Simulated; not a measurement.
TiFe: single-point calculation

- system: TiFe (Pm-3m, 4 atoms in the cell)
- method: DFT, PBE, PAW with the program's default frozen-core files, scalar-relativistic

The structure derives from an entry of the Crystallography Open Database. It belongs to a series of runs on one base structure; here: moments marked - in +- held at 135 degrees to the others, PAW files. Figures and captions count atoms from 1; the log counts them from 0 in places.

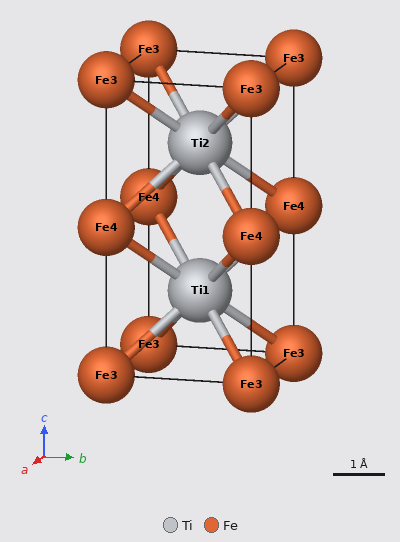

The structure as given in the input (ball-and-stick view of the cell of the calculation, seen slightly off an axis; atoms are numbered from 1 in the order of the input). Near neighbours in the crystal (not all of them lie inside the picture): Ti has 8 Fe at 2.58 Å; Fe has 8 Ti at 2.58 Å.

## Key numbers

- outcome: converged
- space group (tolerance 0.01 Å): Pm-3m (221)
- electrons treated: 56
- free energy: −13962.0076 eV
- Fermi energy: 16.989 eV
- net moment of the cell: 0.00 μB
- integrated absolute moment: 0.00 μB
- hardware: 2 threads of Arm Neoverse V1, 24 GiB of memory available, shared host
- wall time: 2.2 min (CPU time 4.3 min)
- peak memory: 0.86 GiB

Warnings of the run: some starting moments were not kept.

## Input
```yaml
crystal:
  lattice:
    - [2.976, 0.0, 0.0]
    - [0.0, 2.976, 0.0]
    - [0.0, 0.0, 5.952]
  atoms:
    - { symbol: Ti, position: [0.5, 0.5, 0.25] }
    - { symbol: Ti, position: [0.5, 0.5, 0.75] }
    - { symbol: Fe, position: [0.0, 0.0, 0.0], spin: 3.0, spin_axis: [0.0, 0.0, 1.0] }
    - { symbol: Fe, position: [0.0, 0.0, 0.5], spin: 3.0, spin_axis: [0.70710678, 0.0, -0.70710678] }
magnetization:
  noncollinear: true
  spin_locking: { lock_directions: true }
kpoints:
  mp_grid: { grid: [12, 12, 6] }
scf:
  occupations: { method: fermi_dirac, width: 0.05 }
  max_iter: 150
  lower_state_search: "off"
hamiltonian:
  xc: pbe
  pseudopotentials: { kind: paw }
output:
  eigenvalues: false
```

Launch command:
```bash
dft run input.yaml --threads 2 --pin off --max-ram 6144MiB --backend cpu --events-out ev --progress --plain --runs-dir out
```

## The program's output
```
settings of this run that can trade accuracy for cost: output.eigenvalues: false. Do not mix this run's numbers with those of runs without the same settings; the input reference describes each key
Engine: dft, aarch64-unknown-linux-gnu
Pseudopotentials: kind: paw
Pseudopotential: Ti, paw, valence charge 12, recommended cutoff 420 eV (normal), Ti.paw
Pseudopotential: Fe, paw, valence charge 16, recommended cutoff 420 eV (normal), Fe.paw
Functional definition: PBE
  parameter kappa = 0.804
  parameter beta = 0.06672455060314922
  exchange = pbe_x(kappa = kappa, mu = beta*pi^2/3)
  correlation = pbe_c(beta = beta)
Crystal: 4 atoms, lattice volume = 52.714 Å³
Basis set: ecut = 420 eV, 983 PW (Γ)
Bands: 68, of which v1, the nominal top of the filled ones, is band 56 counted from 1 (55 counted from 0)
Symmetry: 32 space group operations + 32 with time reversal
Moments: of one size on atoms that these operations exchange, one fixing the others by the rotation that the starting moments gave each, and all in one plane where the starting moments lie in one or along one axis (crystal.symmetry.detect: false holds none)
k-points: 112 of 864
Non-local potential: Ti, projectors of the file, l = 0: 3, l = 1: 2, l = 2: 3, l = 3: 1
Non-local potential: Fe, projectors of the file, l = 0: 3, l = 1: 2, l = 2: 3, l = 3: 1
PAW form: soft (Blöchl's): semilocal exchange-correlation on the pseudo side does not see the compensation charge
PAW one-centre angular grid: Ti, 590 points (default); XC on 64 Gauss nodes
PAW one-centre angular grid: Fe, 590 points (default); XC on 64 Gauss nodes
Initial density: superposition of atomic densities (chi_scale 0.1, normalization cell)
Starting moments: Σ|m| = 6 μB on 2 of 4 sites
Initial wavefunctions: pseudopotential atomic-orbital guess
Functional: x = pbe(κ = 0.804, μ = 0.2195149727645171), c = pbe(β = 0.06672455060314922)
SCF iter   1: F=-13953.775067 eV  HF=-13961.952545 eV  |F-HF|=8.18e0  |Δ(HF+E_count)|=         —  Δρ=1.76e-1  dr2=9.79e0  dr2_m=5.15e0  ethr=3.10e-3  |M|=6.04e-1 ∫|m|=3.48e0 μB  |m|>n=0.0e0 m-floor=0.0e0 τ_xc=1.4e-2 mc-row=0.0e0  β_m=0.30  ⟨swp⟩=5.0  Hψ=23822  notcnv=0  defer=17
preconditioner: auto → Kerker (q_TF=auto, 2.756 Å⁻¹)  [metal: Δε(μ)=0.003 eV  Ē_g=4.081 eV  σ=0.050 eV  W_gap=0.02  n_scr=16 (ndim 8)  ℏωp=25.1 eV  f_vac=0.000  D(μ)=3.98/eV (n_scr^D=46)]
spin=Noncollinear: Kerker preconditioning applied to the charge; magnetization (m_x, m_y, m_z) channels mix plain (no charge-response kernel on spin).
SCF iter   2: F=-13957.263255 eV  HF=-13961.713724 eV  |F-HF|=4.45e0  |Δ(HF+E_count)|=   2.39e-1  Δρ=1.23e-1  dr2=5.46e0  dr2_m=2.19e0  ethr=3.10e-3  |M|=6.81e-1 ∫|m|=3.84e0 μB  |m|>n=0.0e0 m-floor=0.0e0 τ_xc=2.2e-2 mc-row=0.0e0  β_m=0.35  ⟨swp⟩=3.0  Hψ=13617  notcnv=0  defer=261
SCF iter   3: F=-13953.321338 eV  HF=-13961.993801 eV  |F-HF|=8.67e0  |Δ(HF+E_count)|=   2.80e-1  Δρ=1.22e-1  dr2=9.28e0  dr2_m=2.47e0  ethr=3.10e-3  |M|=3.57e-1 ∫|m|=3.09e0 μB  |m|>n=0.0e0 m-floor=0.0e0 τ_xc=1.6e-2 mc-row=0.0e0  β_m=0.18  ⟨swp⟩=3.6  Hψ=19777  notcnv=0  defer=177
SCF iter   4: F=-13961.374852 eV  HF=-13961.652388 eV  |F-HF|=2.78e-1  |Δ(HF+E_count)|=   3.41e-1  Δρ=7.01e-2  dr2=4.89e-1  dr2_m=7.75e-1  ethr=3.10e-3  |M|=3.12e-1 ∫|m|=3.12e0 μB  |m|>n=0.0e0 m-floor=0.0e0 τ_xc=2.0e-2 mc-row=0.0e0  β_m=0.25  ⟨swp⟩=3.2  Hψ=13419  notcnv=0  defer=213
SCF iter   5: F=-13960.818935 eV  HF=-13961.913841 eV  |F-HF|=1.09e0  |Δ(HF+E_count)|=   2.61e-1  Δρ=4.67e-2  dr2=1.16e0  dr2_m=2.24e-1  ethr=8.73e-4  |M|=8.06e-2 ∫|m|=2.31e0 μB  |m|>n=0.0e0 m-floor=0.0e0 τ_xc=1.4e-2 mc-row=0.0e0  β_m=0.55  ⟨swp⟩=3.7  Hψ=16090  notcnv=0  defer=188
SCF iter   6: F=-13961.924453 eV  HF=-13961.921792 eV  |F-HF|=2.66e-3  |Δ(HF+E_count)|=   7.95e-3  Δρ=2.24e-2  dr2=1.51e-2  dr2_m=8.74e-2  ethr=8.73e-4  |M|=2.44e-2 ∫|m|=1.76e0 μB  |m|>n=0.0e0 m-floor=0.0e0 τ_xc=8.6e-3 mc-row=0.0e0  β_m=0.76  ⟨swp⟩=2.9  Hψ=10658  notcnv=0  defer=130
SCF iter   7: F=-13961.975439 eV  HF=-13961.996091 eV  |F-HF|=2.07e-2  |Δ(HF+E_count)|=   7.43e-2  Δρ=6.69e-3  dr2=2.77e-2  dr2_m=7.01e-3  ethr=2.69e-5  |M|=4.07e-4 ∫|m|=6.30e-1 μB  |m|>n=0.0e0 m-floor=0.0e0 τ_xc=1.3e-3 mc-row=0.0e0  β_m=0.81  ⟨swp⟩=3.5  Hψ=16206  notcnv=0  defer=119
SCF iter   8: F=-13962.009620 eV  HF=-13962.007705 eV  |F-HF|=1.91e-3  |Δ(HF+E_count)|=   1.16e-2  Δρ=5.98e-3  dr2=1.03e-3  dr2_m=7.07e-3  ethr=2.69e-5  |M|=1.32e-2 ∫|m|=1.12e-1 μB  |m|>n=0.0e0 m-floor=0.0e0 τ_xc=7.7e-5 mc-row=0.0e0  β_m=0.71  ⟨swp⟩=3.1  Hψ=12736  notcnv=0  defer=56
SCF iter   9: F=-13962.005114 eV  HF=-13962.007569 eV  |F-HF|=2.45e-3  |Δ(HF+E_count)|=   1.37e-4  Δρ=2.37e-3  dr2=3.00e-3  dr2_m=3.17e-4  ethr=1.84e-6  |M|=1.19e-3 ∫|m|=3.75e-2 μB  |m|>n=0.0e0 m-floor=0.0e0 τ_xc=8.2e-6 mc-row=0.0e0  β_m=0.85  ⟨swp⟩=2.1  Hψ=10446  notcnv=0  defer=47
SCF iter  10: F=-13962.007065 eV  HF=-13962.007576 eV  |F-HF|=5.11e-4  |Δ(HF+E_count)|=   7.28e-6  Δρ=1.10e-3  dr2=5.51e-4  dr2_m=2.63e-5  ethr=1.84e-6  |M|=6.88e-4 ∫|m|=2.66e-2 μB  |m|>n=0.0e0 m-floor=0.0e0 τ_xc=2.5e-6 mc-row=0.0e0  β_m=0.93  ⟨swp⟩=2.2  Hψ=10126  notcnv=0  defer=35
SCF iter  11: F=-13962.007642 eV  HF=-13962.007641 eV  |F-HF|=5.22e-7  |Δ(HF+E_count)|=   6.56e-5  Δρ=1.32e-3  dr2=5.21e-5  dr2_m=2.76e-4  ethr=9.83e-7  |M|=9.47e-4 ∫|m|=1.36e-2 μB  |m|>n=0.0e0 m-floor=0.0e0 τ_xc=4.5e-7 mc-row=0.0e0  β_m=0.96  ⟨swp⟩=2.0  Hψ=9675  notcnv=0  defer=35
SCF iter  12: F=-13962.007404 eV  HF=-13962.007387 eV  |F-HF|=1.71e-5  |Δ(HF+E_count)|=   2.54e-4  Δρ=1.22e-3  dr2=2.80e-5  dr2_m=2.36e-4  ethr=9.30e-8  |M|=1.02e-3 ∫|m|=8.15e-2 μB  |m|>n=0.0e0 m-floor=0.0e0 τ_xc=1.9e-5 mc-row=0.0e0  β_m=0.80  ⟨swp⟩=2.3  Hψ=14209  notcnv=0  defer=36
SCF iter  13: F=-13962.007482 eV  HF=-13962.007471 eV  |F-HF|=1.08e-5  |Δ(HF+E_count)|=   8.45e-5  Δρ=8.99e-4  dr2=1.26e-5  dr2_m=1.27e-4  ethr=5.00e-8  |M|=7.55e-4 ∫|m|=6.04e-2 μB  |m|>n=0.0e0 m-floor=0.0e0 τ_xc=1.0e-5 mc-row=0.0e0  β_m=0.90  ⟨swp⟩=2.0  Hψ=10329  notcnv=0  defer=36
SCF iter  14: F=-13962.007564 eV  HF=-13962.007563 eV  |F-HF|=1.22e-6  |Δ(HF+E_count)|=   9.15e-5  Δρ=3.17e-4  dr2=1.59e-6  dr2_m=1.48e-5  ethr=2.24e-8  |M|=3.16e-4 ∫|m|=2.07e-2 μB  |m|>n=0.0e0 m-floor=0.0e0 τ_xc=1.3e-6 mc-row=0.0e0  β_m=0.95  ⟨swp⟩=2.8  Hψ=14590  notcnv=0  defer=36
SCF iter  15: F=-13962.007572 eV  HF=-13962.007572 eV  |F-HF|=4.39e-8  |Δ(HF+E_count)|=   9.11e-6  Δρ=1.52e-4  dr2=6.89e-7  dr2_m=3.52e-6  ethr=2.83e-9  |M|=1.33e-4 ∫|m|=1.00e-2 μB  |m|>n=0.0e0 m-floor=0.0e0 τ_xc=3.0e-7 mc-row=0.0e0  β_m=0.98  ⟨swp⟩=2.2  Hψ=13639  notcnv=0  defer=36
SCF iter  16: F=-13962.007574 eV  HF=-13962.007574 eV  |F-HF|=1.54e-7  |Δ(HF+E_count)|=   2.11e-6  Δρ=7.73e-5  dr2=5.22e-9  dr2_m=9.01e-7  ethr=1.79e-10  |M|=6.69e-5 ∫|m|=5.02e-3 μB  |m|>n=0.0e0 m-floor=0.0e0 τ_xc=7.5e-8 mc-row=0.0e0  β_m=0.99  ⟨swp⟩=1.3  Hψ=21557  notcnv=0
SCF iter  17: F=-13962.007585 eV  HF=-13962.007581 eV  |F-HF|=4.23e-6  |Δ(HF+E_count)|=   6.37e-6  Δρ=3.88e-4  dr2=4.92e-9  dr2_m=2.33e-5  ethr=9.31e-12  |M|=2.42e-4 ∫|m|=4.00e-3 μB  |m|>n=0.0e0 m-floor=0.0e0 τ_xc=3.1e-8 mc-row=0.0e0  β_m=0.99  ⟨swp⟩=4.0  Hψ=23297  notcnv=0
SCF iter  18: F=-13962.007574 eV  HF=-13962.007574 eV  |F-HF|=2.98e-7  |Δ(HF+E_count)|=   7.06e-6  Δρ=1.03e-4  dr2=3.35e-9  dr2_m=1.66e-6  ethr=8.78e-12  |M|=7.79e-5 ∫|m|=7.00e-3 μB  |m|>n=0.0e0 m-floor=0.0e0 τ_xc=1.4e-7 mc-row=0.0e0  β_m=0.89  ⟨swp⟩=4.0  Hψ=23440  notcnv=0
SCF iter  19: F=-13962.007575 eV  HF=-13962.007574 eV  |F-HF|=9.73e-8  |Δ(HF+E_count)|=   9.52e-7  Δρ=5.89e-5  dr2=7.68e-11  dr2_m=5.40e-7  ethr=5.98e-12  |M|=4.67e-5 ∫|m|=3.97e-3 μB  |m|>n=0.0e0 m-floor=0.0e0 τ_xc=4.6e-8 mc-row=0.0e0  β_m=0.95  ⟨swp⟩=4.0  Hψ=23219  notcnv=0
SCF iter  20: F=-13962.007575 eV  HF=-13962.007575 eV  |F-HF|=2.01e-8  |Δ(HF+E_count)|=   3.52e-7  Δρ=2.74e-5  dr2=1.11e-9  dr2_m=1.17e-7  ethr=1.00e-12  |M|=2.13e-5 ∫|m|=1.86e-3 μB  |m|>n=0.0e0 m-floor=0.0e0 τ_xc=1.0e-8 mc-row=0.0e0  β_m=0.97  ⟨swp⟩=4.0  Hψ=23386  notcnv=0
iter 21 did not close the SCF: its close was put off for a magnetic moment that had not settled (scf_convergence_deferred on its scf_iter line)
SCF iter  21: F=-13962.007575 eV  HF=-13962.007575 eV  |F-HF|=3.67e-9  |Δ(HF+E_count)|=   8.11e-8  Δρ=1.15e-5  dr2=1.24e-11  dr2_m=2.03e-8  ethr=1.00e-12  |M|=9.50e-6 ∫|m|=7.73e-4 μB  |m|>n=0.0e0 m-floor=0.0e0 τ_xc=1.7e-9 mc-row=0.0e0  β_m=0.77  ⟨swp⟩=4.0  Hψ=22736  notcnv=0
iter 22 did not close the SCF: its close was put off for a magnetic moment that had not settled (scf_convergence_deferred on its scf_iter line)
SCF iter  22: F=-13962.007575 eV  HF=-13962.007575 eV  |F-HF|=1.25e-9  |Δ(HF+E_count)|=   1.12e-8  Δρ=6.60e-6  dr2=1.01e-12  dr2_m=6.81e-9  ethr=1.00e-12  |M|=5.06e-6 ∫|m|=4.50e-4 μB  |m|>n=0.0e0 m-floor=0.0e0 τ_xc=5.8e-10 mc-row=0.0e0  β_m=0.89  ⟨swp⟩=1.0  Hψ=23766  notcnv=0
iter 23 did not close the SCF: its close was put off for a magnetic moment that had not settled (scf_convergence_deferred on its scf_iter line)
SCF iter  23: F=-13962.007575 eV  HF=-13962.007575 eV  |F-HF|=3.24e-10  |Δ(HF+E_count)|=   4.28e-9  Δρ=3.40e-6  dr2=9.42e-13  dr2_m=1.79e-9  ethr=1.00e-12  |M|=2.71e-6 ∫|m|=2.31e-4 μB  |m|>n=0.0e0 m-floor=0.0e0 τ_xc=1.5e-10 mc-row=0.0e0  β_m=0.94  ⟨swp⟩=1.0  Hψ=21366  notcnv=0
iter 24 did not close the SCF: its close was put off for a magnetic moment that had not settled (scf_convergence_deferred on its scf_iter line)
SCF iter  24: F=-13962.007575 eV  HF=-13962.007575 eV  |F-HF|=1.46e-11  |Δ(HF+E_count)|=   1.42e-9  Δρ=7.94e-7  dr2=7.83e-14  dr2_m=9.96e-11  ethr=1.00e-12  |M|=6.02e-7 ∫|m|=5.51e-5 μB  |m|>n=0.0e0 m-floor=0.0e0 τ_xc=8.6e-12 mc-row=0.0e0  β_m=0.97  ⟨swp⟩=1.0  Hψ=21240  notcnv=0
SCF iter  25: F=-13962.007575 eV  HF=-13962.007575 eV  |F-HF|=3.64e-12  |Δ(HF+E_count)|=  8.00e-11  Δρ=2.42e-7  dr2=4.44e-14  dr2_m=8.84e-12  ethr=1.00e-12  |M|=2.16e-7 ∫|m|=1.63e-5 μB  |m|>n=0.0e0 m-floor=0.0e0 τ_xc=7.5e-13 mc-row=0.0e0  ⟨swp⟩=1.0  Hψ=17580  notcnv=0
WARN: the starting moments were not kept: the SCF closed with an absolute magnetisation of 1.6e-5 μB, where they sum to 6 μB in size (2 sites). That is at most 0.1 of that sum. Measured as dr2_m measures the in/out step, that magnetisation stands 1.1e-10 eV from none, at or under the dr2_threshold of 1.0e-7 eV: it is no larger than a step whose dr2_m would equal this threshold. The system may hold no moment; this SCF shows only that its start led to no more than that. To try another start: raise the starting moments (crystal.atoms[].spin, magnetization.per_species, magnetization.initial_magnetization, or on a non-collinear deck that types none of these the spinor_matrix: blocks that start its atoms; where the total moment is fixed, keep their sum and leave initial_magnetization as it is; typed ones take the place of any that the run laid by itself, positive ones on a crystal's lanthanoids without a Hubbard term where scf.initial_density.shell_occupations: [] is typed) or, if the notice of its spin-set hold's release reads "site moments contracting" or "site moments show no strong build", lengthen the hold (scf.mixing.spin_hold: { on: { confirm: 4 } }). Each may lead to a state that holds a moment.
SCF 1 converged in 25 iterations: F = -13962.007575 eV  dr2 = 4.44e-14
  greatest PAW one-centre occupation: 1.000 electrons in one spin orbital (limit 2), on the Fe atom at site 3 (counted from 0), in its partial waves of l = 0
```

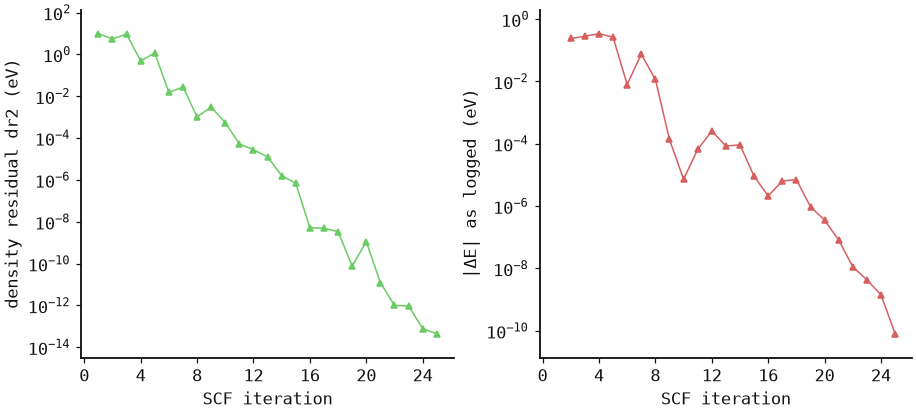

Convergence of the self-consistent field: density residual dr2 and size of the energy change against the SCF iteration. The residual falls unevenly and jumps up by a factor of two or more 3 times on the way down.

```
SCF converged after 25 iterations
Stability not checked: this state was not tested for a lower state beside it, because a magnetisation constraint still acts at the end of the SCF (magnetization_constraint; see scf.lower_state_search)
Magnetization: |M| = 0.0000 μB,  M = (+0.0000, +0.0000, +0.0000) μB
Absolute magnetization: 0.0000 μB (∫|m|, with the PAW one-centre terms)
  site 0: m = (-0.0000, +0.0000, -0.0000) μB, |m| = 0.0000 μB  (R = 1.06 Å)
  site 1: m = (-0.0000, -0.0000, -0.0000) μB, |m| = 0.0000 μB  (R = 1.06 Å)
  site 2: m = (+0.0000, -0.0000, +0.0000) μB, |m| = 0.0000 μB  (R = 1.06 Å)
  site 3: m = (+0.0000, +0.0000, -0.0000) μB, |m| = 0.0000 μB  (R = 1.06 Å)
--- Magnetisation constraints (ε_frz = 1.0e-4 eV) ---
  site  kind           target                            achieved (μB)             |Δ|max (μB)  g (eV/μB)                     λ_eff  esc  ok   flags
  2     per_site_axis  ê (+0.000, +0.000, +1.000) ≥0.00  (+0.000, +0.000, +0.000)  1.71e-7      (+3.4e-7, +7.0e-46, +0.0e0)   1.000  0    yes
  3     per_site_axis  ê (+0.707, +0.000, -0.707) ≥0.00  (+0.000, -0.000, -0.000)  1.21e-7      (+2.4e-7, -7.0e-46, +2.4e-7)  1.000  0    yes
Free energy (F): -13962.007575 eV
Harris-Foulkes:  -13962.007575 eV  (|F-HF|=3.64e-12)
Internal energy: -13962.000512 eV  (E = F + TS)
E sigma→0 (E₀):  -13962.004044 eV
Entropy (-TS):   -0.007063 eV (-1.766 meV/atom)
Fermi energy:    16.989454 eV
--- Per-component energies (eV) ---
  E_band       = -707.956807
  E_kinetic    = 1256.734276
  E_local      = -5922.686426  (includes V_loc(G=0)·N_el)
  E_nonlocal   = 442.199491
  E_hartree    = 2501.777452
  E_xc         = -434.468814
  E_vxc        = -552.543995  (∫ρ·V_xc dr)
  E_paw        = -4824.137879  (= ΣΔE_a)
  E_vpaw       = -935.216821  (= ΣTr[D̂ρ^β])
  E_aug_tail   = 0.001783  (compensation charges beyond the density's cutoff)
  E_constr_dc  = 0.000000  (∫m·b dr)
  E_ewald      = -6981.420395
  E_smearing   = -0.007063  (= −TS)
  E_closure    = -0.000000  (closes the sum)
  E_penalty    = 0.000000  (constraint; not in F)
  Σ components = -13962.007575   (vs F -13962.007575, Δ=0.00e0)
settings of this run that can trade accuracy for cost: output.eigenvalues: false. Do not mix this run's numbers with those of runs without the same settings; the input reference describes each key
```
